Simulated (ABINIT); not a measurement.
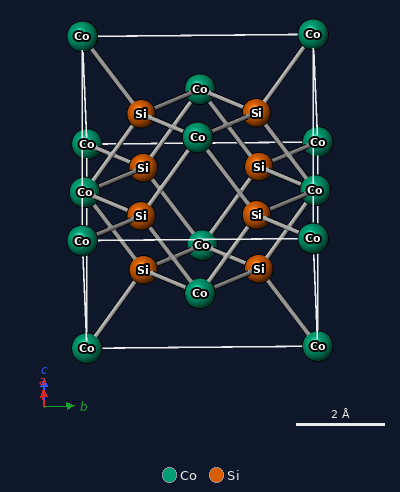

*The input geometry (ball-and-stick view of the cell 4 times as large as that of the calculation, set on its symmetry axes, seen at an oblique angle). An atom can appear more than once, as a periodic image.*

## Phonon calculation, with input and output: CoSi$_{2}$ (part 1 of 3)

The run: phonon calculation of CoSi$_{2}$ (Fm-3m, 3 atoms in the cell). Method and program: Kohn-Sham DFT of a periodic cell, LDA, PseudoDojo NC SR LDA v0.4.1 standard, spin-polarised (ABINIT 10.8.3).

The structure derives from an entry of the Crystallography Open Database.

Input file:
```
# Datasets
ndtset 2

# Pseudopotentials
pp_dirpath "./"
pseudos "Co.upf, Si.upf"

# Structure
acell 3.7263564713 3.7263564713 3.7263564713 Angstrom
rprim
     0.0000000000     0.7071067812     0.7071067812
     0.7071067812     0.0000000000     0.7071067812
     0.7071067812     0.7071067812     0.0000000000
ntypat 2
znucl 27 14
natom 3
typat 1 2 2
chkprim 0
chksymtnons 0
tolsym 1.0e-6
xred
            0.0            0.0            0.0
            3/4            3/4            3/4
            1/4            1/4            1/4

# Plane-wave basis
ecut 1306.146540 eV
ecutsm 0.5

# k points
ngkpt 4 4 4
nshiftk 4
shiftk
     0.5000000000     0.5000000000     0.5000000000
     0.5000000000     0.0000000000     0.0000000000
     0.0000000000     0.5000000000     0.0000000000
     0.0000000000     0.0000000000     0.5000000000

# Exchange and correlation
ixc 7

# Bands and occupations
nband 21
occopt 3
tsmear 0.05 eV

# Spin
nsppol 2
spinat
     0.0000000000     0.0000000000     2.0000000000
     0.0000000000     0.0000000000     0.0000000000
     0.0000000000     0.0000000000     0.0000000000

# SCF cycle
nstep 80

# Output
prteig 0
prtebands 0
prtwf 0
prtden 0
prtpot 0

# Dataset 1: ground state
kptopt1 1
tolvrs1 1.0e-15
prtwf1 1
tolwfr1 1.0e-14
nbdbuf1 4
nline1 6

# Dataset 2: response at q = 0 to atomic displacements
rfphon2 1
rfatpol2 1 3
rfdir2 1 1 1
getwfk2 1
kptopt2 2
nqpt2 1
qpt2 0.0 0.0 0.0
tolvrs2 1.0e-8
```

File mrgddb.in:
```
merged_DDB
CoSi2
2
runo_DS1_DDB
runo_DS2_DDB
```

File anaddb.abi:
```
ddb_filepath "merged_DDB"
output_file "anaddb.abo"
outdata_prefix "ana"
asr 1
chneut 0
dipdip 0
dieflag 0
enunit 0
eivec 1
nph1l 1
qph1l 0.0 0.0 0.0 1.0
```

Run as:
```bash
mpirun --bind-to none -np 4 abinit run.abi > log 2>&1
mrgddb < mrgddb.in > mrgddb.log 2>&1
anaddb anaddb.abi > anaddb.log 2>&1
```

Output:
```
.Version 10.8.3 of ABINIT
 DATASET    1 : space group Fm -3 m (#225); Bravais cF (face-center cubic)
================================================================================
 Values of the parameters that define the memory need for DATASET  1.
     intxc =       0    ionmov =       0      iscf =       7    lmnmax =       6
     lnmax =       6     mgfft =      45  mpssoang =       3    mqgrid =    3001
     natom =       3  nloc_mem =       1    nspden =       2   nspinor =       1
    nsppol =       2      nsym =      48    n1xccc =    2501    ntypat =       2
    occopt =       3   xclevel =       1
       mpw =        3935          nfft =       91125          nkpt =          10
================================================================================
================================================================================

 DATASET    2 : space group Fm -3 m (#225); Bravais cF (face-center cubic)
================================================================================
 Values of the parameters that define the memory need for DATASET  2 (RF).
     intxc =       0      iscf =       7    lmnmax =       6     lnmax =       6
     mgfft =      45  mpssoang =       3    mqgrid =    3001     natom =       3
  nloc_mem =       1    nspden =       2   nspinor =       1    nsppol =       2
      nsym =      48    n1xccc =    2501    ntypat =       2    occopt =       3
   xclevel =       1
      nfft =       91125          nkpt =         128
================================================================================
================================================================================

--------------------------------------------------------------------------------
------------- Echo of variables that govern the present computation ------------
--------------------------------------------------------------------------------
 -outvars: echo values of preprocessed input variables --------
            acell      7.0417931783E+00  7.0417931783E+00  7.0417931783E+00 Bohr
              amu      5.89332000E+01  2.80855000E+01
          chkprim           0
      chksymtnons           0
             ecut      4.80000000E+01 Hartree
           ecutsm      5.00000000E-01 Hartree
           getwfk1          0
           getwfk2          1
              ixc           7
           jdtset        1    2
                       outvar_i_n : Printing only first  50 k-points.
           kptopt1          1
           kptopt2          2
         kptrlatt        4   -4    4     -4    4    4     -4   -4    4
          kptrlen      3.98343977E+01
            natom           3
            nband1         21
            nband2         21
           nbdbuf1          4
           nbdbuf2          2
           ndtset           2
            ngfft          45      45      45
             nkpt1         10
             nkpt2        128
            nline1          6
            nline2          4
             nqpt1          0
             nqpt2          1
           nspden           2
           nsppol           2
            nstep          80
             nsym          48
           ntypat           2
                       prtocc : prtvol=0, do not print more k-points.
                       1.000000  1.000000  1.000000  1.000000  1.000000  1.000000
                       1.000000  1.000000  1.000000  1.000000  1.000000  1.000000
                       1.000000  0.000000  0.000000  0.000000  0.000000  0.000000
                       0.000000  0.000000  0.000000
                       1.000000  1.000000  1.000000  1.000000  1.000000  1.000000
                       1.000000  1.000000  1.000000  1.000000  1.000000  1.000000
                       1.000000  0.000000  0.000000  0.000000  0.000000  0.000000
                       0.000000  0.000000  0.000000
                       1.000000  1.000000  1.000000  1.000000  1.000000  1.000000
                       1.000000  1.000000  1.000000  1.000000  1.000000  1.000000
                       1.000000  0.000000  0.000000  0.000000  0.000000  0.000000
                       0.000000  0.000000  0.000000
                       1.000000  1.000000  1.000000  1.000000  1.000000  1.000000
                       1.000000  1.000000  1.000000  1.000000  1.000000  1.000000
                       1.000000  0.000000  0.000000  0.000000  0.000000  0.000000
                       0.000000  0.000000  0.000000
                       1.000000  1.000000  1.000000  1.000000  1.000000  1.000000
                       1.000000  1.000000  1.000000  1.000000  1.000000  1.000000
                       1.000000  0.000000  0.000000  0.000000  0.000000  0.000000
                       0.000000  0.000000  0.000000
                       1.000000  1.000000  1.000000  1.000000  1.000000  1.000000
                       1.000000  1.000000  1.000000  1.000000  1.000000  1.000000
                       1.000000  0.000000  0.000000  0.000000  0.000000  0.000000
                       0.000000  0.000000  0.000000
                       1.000000  1.000000  1.000000  1.000000  1.000000  1.000000
                       1.000000  1.000000  1.000000  1.000000  1.000000  1.000000
                       1.000000  0.000000  0.000000  0.000000  0.000000  0.000000
                       0.000000  0.000000  0.000000
                       1.000000  1.000000  1.000000  1.000000  1.000000  1.000000
                       1.000000  1.000000  1.000000  1.000000  1.000000  1.000000
                       1.000000  0.000000  0.000000  0.000000  0.000000  0.000000
                       0.000000  0.000000  0.000000
                       1.000000  1.000000  1.000000  1.000000  1.000000  1.000000
                       1.000000  1.000000  1.000000  1.000000  1.000000  1.000000
                       1.000000  0.000000  0.000000  0.000000  0.000000  0.000000
                       0.000000  0.000000  0.000000
                       1.000000  1.000000  1.000000  1.000000  1.000000  1.000000
                       1.000000  1.000000  1.000000  1.000000  1.000000  1.000000
                       1.000000  0.000000  0.000000  0.000000  0.000000  0.000000
                       0.000000  0.000000  0.000000
                       1.000000  1.000000  1.000000  1.000000  1.000000  1.000000
                       1.000000  1.000000  1.000000  1.000000  1.000000  1.000000
                       1.000000  0.000000  0.000000  0.000000  0.000000  0.000000
                       0.000000  0.000000  0.000000
                       1.000000  1.000000  1.000000  1.000000  1.000000  1.000000
                       1.000000  1.000000  1.000000  1.000000  1.000000  1.000000
                       1.000000  0.000000  0.000000  0.000000  0.000000  0.000000
                       0.000000  0.000000  0.000000
                       1.000000  1.000000  1.000000  1.000000  1.000000  1.000000
                       1.000000  1.000000  1.000000  1.000000  1.000000  1.000000
                       1.000000  0.000000  0.000000  0.000000  0.000000  0.000000
                       0.000000  0.000000  0.000000
                       1.000000  1.000000  1.000000  1.000000  1.000000  1.000000
                       1.000000  1.000000  1.000000  1.000000  1.000000  1.000000
                       1.000000  0.000000  0.000000  0.000000  0.000000  0.000000
                       0.000000  0.000000  0.000000
                       1.000000  1.000000  1.000000  1.000000  1.000000  1.000000
                       1.000000  1.000000  1.000000  1.000000  1.000000  1.000000
                       1.000000  0.000000  0.000000  0.000000  0.000000  0.000000
                       0.000000  0.000000  0.000000
                       1.000000  1.000000  1.000000  1.000000  1.000000  1.000000
                       1.000000  1.000000  1.000000  1.000000  1.000000  1.000000
                       1.000000  0.000000  0.000000  0.000000  0.000000  0.000000
                       0.000000  0.000000  0.000000
                       1.000000  1.000000  1.000000  1.000000  1.000000  1.000000
                       1.000000  1.000000  1.000000  1.000000  1.000000  1.000000
                       1.000000  0.000000  0.000000  0.000000  0.000000  0.000000
                       0.000000  0.000000  0.000000
                       1.000000  1.000000  1.000000  1.000000  1.000000  1.000000
                       1.000000  1.000000  1.000000  1.000000  1.000000  1.000000
                       1.000000  0.000000  0.000000  0.000000  0.000000  0.000000
                       0.000000  0.000000  0.000000
                       1.000000  1.000000  1.000000  1.000000  1.000000  1.000000
                       1.000000  1.000000  1.000000  1.000000  1.000000  1.000000
                       1.000000  0.000000  0.000000  0.000000  0.000000  0.000000
                       0.000000  0.000000  0.000000
                       1.000000  1.000000  1.000000  1.000000  1.000000  1.000000
                       1.000000  1.000000  1.000000  1.000000  1.000000  1.000000
                       1.000000  0.000000  0.000000  0.000000  0.000000  0.000000
                       0.000000  0.000000  0.000000
                       1.000000  1.000000  1.000000  1.000000  1.000000  1.000000
                       1.000000  1.000000  1.000000  1.000000  1.000000  1.000000
                       1.000000  0.000000  0.000000  0.000000  0.000000  0.000000
                       0.000000  0.000000  0.000000
                       1.000000  1.000000  1.000000  1.000000  1.000000  1.000000
                       1.000000  1.000000  1.000000  1.000000  1.000000  1.000000
                       1.000000  0.000000  0.000000  0.000000  0.000000  0.000000
                       0.000000  0.000000  0.000000
                       1.000000  1.000000  1.000000  1.000000  1.000000  1.000000
                       1.000000  1.000000  1.000000  1.000000  1.000000  1.000000
                       1.000000  0.000000  0.000000  0.000000  0.000000  0.000000
                       0.000000  0.000000  0.000000
                       1.000000  1.000000  1.000000  1.000000  1.000000  1.000000
                       1.000000  1.000000  1.000000  1.000000  1.000000  1.000000
                       1.000000  0.000000  0.000000  0.000000  0.000000  0.000000
                       0.000000  0.000000  0.000000
                       1.000000  1.000000  1.000000  1.000000  1.000000  1.000000
                       1.000000  1.000000  1.000000  1.000000  1.000000  1.000000
                       1.000000  0.000000  0.000000  0.000000  0.000000  0.000000
                       0.000000  0.000000  0.000000
                       1.000000  1.000000  1.000000  1.000000  1.000000  1.000000
                       1.000000  1.000000  1.000000  1.000000  1.000000  1.000000
                       1.000000  0.000000  0.000000  0.000000  0.000000  0.000000
                       0.000000  0.000000  0.000000
                       1.000000  1.000000  1.000000  1.000000  1.000000  1.000000
                       1.000000  1.000000  1.000000  1.000000  1.000000  1.000000
                       1.000000  0.000000  0.000000  0.000000  0.000000  0.000000
                       0.000000  0.000000  0.000000
                       1.000000  1.000000  1.000000  1.000000  1.000000  1.000000
                       1.000000  1.000000  1.000000  1.000000  1.000000  1.000000
                       1.000000  0.000000  0.000000  0.000000  0.000000  0.000000
                       0.000000  0.000000  0.000000
                       1.000000  1.000000  1.000000  1.000000  1.000000  1.000000
                       1.000000  1.000000  1.000000  1.000000  1.000000  1.000000
                       1.000000  0.000000  0.000000  0.000000  0.000000  0.000000
                       0.000000  0.000000  0.000000
                       1.000000  1.000000  1.000000  1.000000  1.000000  1.000000
                       1.000000  1.000000  1.000000  1.000000  1.000000  1.000000
                       1.000000  0.000000  0.000000  0.000000  0.000000  0.000000
                       0.000000  0.000000  0.000000
                       1.000000  1.000000  1.000000  1.000000  1.000000  1.000000
                       1.000000  1.000000  1.000000  1.000000  1.000000  1.000000
                       1.000000  0.000000  0.000000  0.000000  0.000000  0.000000
                       0.000000  0.000000  0.000000
                       1.000000  1.000000  1.000000  1.000000  1.000000  1.000000
                       1.000000  1.000000  1.000000  1.000000  1.000000  1.000000
                       1.000000  0.000000  0.000000  0.000000  0.000000  0.000000
                       0.000000  0.000000  0.000000
                       1.000000  1.000000  1.000000  1.000000  1.000000  1.000000
                       1.000000  1.000000  1.000000  1.000000  1.000000  1.000000
                       1.000000  0.000000  0.000000  0.000000  0.000000  0.000000
                       0.000000  0.000000  0.000000
                       1.000000  1.000000  1.000000  1.000000  1.000000  1.000000
                       1.000000  1.000000  1.000000  1.000000  1.000000  1.000000
                       1.000000  0.000000  0.000000  0.000000  0.000000  0.000000
                       0.000000  0.000000  0.000000
                       1.000000  1.000000  1.000000  1.000000  1.000000  1.000000
                       1.000000  1.000000  1.000000  1.000000  1.000000  1.000000
                       1.000000  0.000000  0.000000  0.000000  0.000000  0.000000
                       0.000000  0.000000  0.000000
                       1.000000  1.000000  1.000000  1.000000  1.000000  1.000000
                       1.000000  1.000000  1.000000  1.000000  1.000000  1.000000
                       1.000000  0.000000  0.000000  0.000000  0.000000  0.000000
                       0.000000  0.000000  0.000000
```
